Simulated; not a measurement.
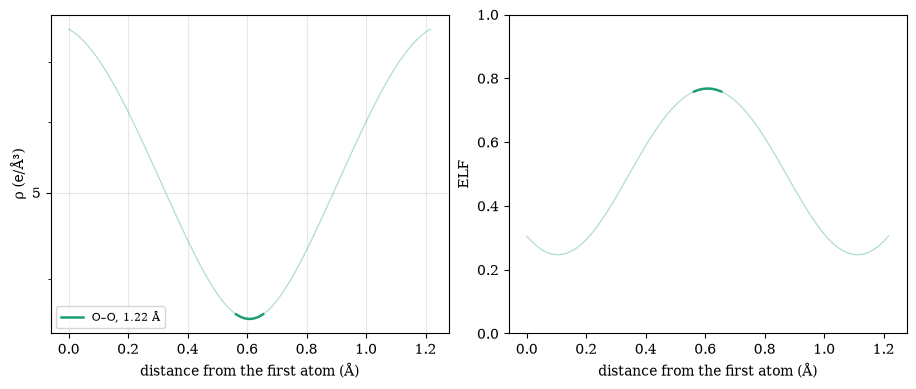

Figure. O. Valence charge density (pseudo) and electron localisation function along straight lines between neighbouring atoms. Thin, pale parts lie inside the atomic spheres.

Space group Fmmm; not relaxed (largest force 0.7 eV/Å); computed pressure about −5 GPa in this cell.

Theory: DFT PBEsol, scalar-relativistic, plane waves, PAW.

Core electrons are frozen (PAW), and the valence fields are smoothed inside the atomic spheres.

What can be read from the curves?

O–O (1.22 Å): the density is about 3.6 e/Å³ at the midpoint; the ELF peaks at about 0.75 between the atoms.

Cost: the PBEsol single point behind this (2 atoms in its input) took 35 s (wall time) on one thread of Arm Neoverse V2, with a peak memory of 0.79 GiB. The host was shared with other jobs. The program was a development build.
